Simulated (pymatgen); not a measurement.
# X-ray powder lines of Mg₃Sb₂

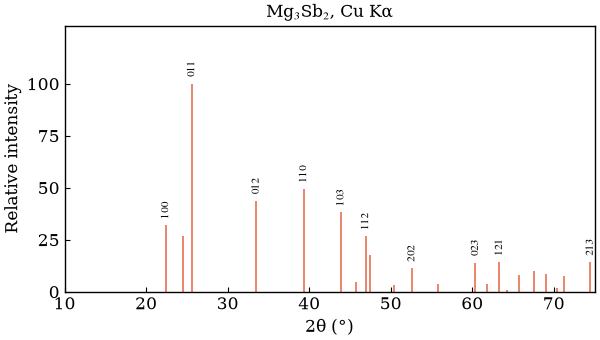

Mg₃Sb₂ (space group P3̄m1, No. 164), a = 4.582 Å and c = 7.244 Å. The X-ray powder pattern was calculated from the crystal structure from 10° to 75° for Cu Kα radiation (1.5418 Å) (kinematic theory, neutral, spherical atoms, B factors of 0.4 to 0.6 Å²). Lines under 0.5 % of the strongest are left out.

(011) dominates at 2θ = 25.60° (d = 3.480 Å). The next strongest, (110) at 39.33°, reaches 49 % of it. Beyond 49° no line exceeds 15 %; atomic scattering factors for X-rays fall with angle. The lines (002) and (004) are orders of reflection by the same planes, stacked along the long c axis. Towards low angles the pattern ends with (100) at 22.41°, from planes 3.968 Å apart.

The nine strongest lines:

| 2θ (°) | d (Å) | hkl | planes | relative intensity |
| --- | --- | --- | --- | --- |
| 22.41 | 3.968 | 100 | 6 | 32 |
| 24.58 | 3.622 | 002 | 2 | 27 |
| 25.60 | 3.480 | 011 | 12 | 100 |
| 33.50 | 2.675 | 012 | 12 | 44 |
| 39.33 | 2.291 | 110 | 6 | 49 |
| 43.89 | 2.063 | 103 | 12 | 38 |
| 46.93 | 1.936 | 112 | 12 | 27 |
| 47.52 | 1.914 | 201 | 12 | 18 |
| 63.33 | 1.469 | 121 | 24 | 14 |

Run time: 1.5 s on 1 thread of Arm Neoverse V2, shared host (pymatgen, X-ray powder pattern, Mg3Sb2).
